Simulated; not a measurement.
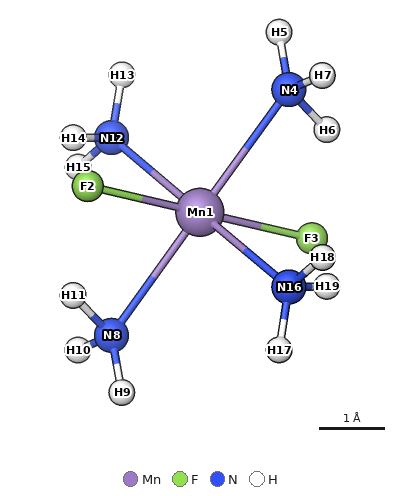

Figure 1. The structure (ball-and-stick view, seen at a tilt; atoms are numbered from 1 in the order of the input). Sticks mark near contacts.

**Single-point calculation, with input and output: MnN4H12F2**

System: MnN4H12F2 (trans-MnF2(NH3)4), multiplicity 6.
Method: UHF/STO-3G.

The geometry comes from this level: PBE-D4/def2-SVP.

Input file:
```yaml
crystal:
  periodic: [false, false, false]
  atoms:
    - {symbol: Mn, position_ang: [-0.002643, 0.003659, 0.002527]}
    - {symbol: F, position_ang: [-0.687211, 0.510167, 1.841143]}
    - {symbol: F, position_ang: [0.684995, -0.498382, -1.838475]}
    - {symbol: N, position_ang: [2.354960, -0.053210, 0.147248]}
    - {symbol: H, position_ang: [2.946684, 0.783180, 0.220308]}
    - {symbol: H, position_ang: [2.191698, -0.262883, -0.863775]}
    - {symbol: H, position_ang: [2.882328, -0.829542, 0.565362]}
    - {symbol: N, position_ang: [-2.358119, 0.044924, -0.140456]}
    - {symbol: H, position_ang: [-2.941134, -0.797511, -0.213208]}
    - {symbol: H, position_ang: [-2.892152, 0.815535, -0.560706]}
    - {symbol: H, position_ang: [-2.198817, 0.258313, 0.870242]}
    - {symbol: N, position_ang: [0.017180, 2.361340, 0.105085]}
    - {symbol: H, position_ang: [0.873630, 2.923235, 0.180247]}
    - {symbol: H, position_ang: [-0.304552, 2.106521, 1.066239]}
    - {symbol: H, position_ang: [-0.694443, 2.958108, -0.334371]}
    - {symbol: N, position_ang: [-0.014445, -2.356388, -0.110412]}
    - {symbol: H, position_ang: [-0.866550, -2.923641, -0.195132]}
    - {symbol: H, position_ang: [0.699116, -2.952772, 0.326385]}
    - {symbol: H, position_ang: [0.309474, -2.090675, -1.068257]}
basis:
  gaussian: {orbitals: STO-3G, initial_orbitals: start.molden}
magnetization: {spin_polarized: true, initial_magnetization: 5}
hamiltonian: {xc: hf}
scf: {omitted_lower_state_checks: [starts]}
output: {orbitals: {seedname: orbitals}}
```

Hardware: 4 threads of Intel Xeon @ 2.90GHz, 163 GiB of memory available, shared host.

Launch command:
```bash
dft run in.yaml --threads 4 --pin off --events-out ev --progress --plain --max-ram 9574MiB
```

Output:
```
Functional definition: HF
  name "HF"
  cite "Fock, Z. Phys. 61, 126 (1930) doi:10.1007/BF01340294"
  parent pbe
  exchange = exact_x
  correlation = 0
these checks for a lower state are left out or cut short: starts
836 factors; integrals over basis functions are off by at most 4.6e-4 eV
mean field evaluation 1: about -42328.0591 eV, gradient 2.0e1 eV
mean field evaluation 2: about -42331.4896 eV, gradient 2.6e0 eV
mean field evaluation 4: about -42332.0105 eV, gradient 6.1e-1 eV
mean field evaluation 8: about -42332.0152 eV, gradient 4.3e-5 eV
mean field -42332.01515349 eV, -1555.6728632202 hartree, gradient 4.3e-5 eV, S^2 8.760636; 0 other end points of the search recorded, 0 dependent functions left out
reference -42332.01515349 eV, -1555.6728632202 hartree; 44, 39 occupied and 16, 21 virtual orbitals, 836 factors
Total energy: -42332.01515349 eV, -1555.6728632202 hartree
Checks for a lower state left out: starts
```

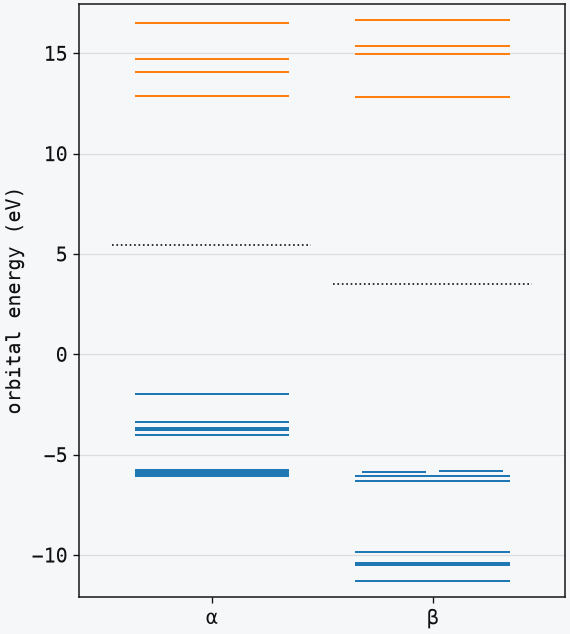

Figure 2. Orbital energies near the frontier for α and β spins; the dotted line parts filled from empty levels, and levels within 0.02 eV of each other stand side by side. α: highest filled −1.97 eV, lowest empty 12.87 eV, 14.84 eV apart; β: highest filled −5.84 eV, lowest empty 12.83 eV, 18.67 eV apart.

Summary:

```tsv
quantity	value
outcome	converged
total energy	−42332.0152 eV
⟨S²⟩	8.761
SCF solution under orbital rotations	stable
HOMO (either spin)	−1.97 eV
LUMO (either spin)	12.83 eV
wall time	1.1 s (CPU time 3.2 s)
peak memory	0.57 GiB
```
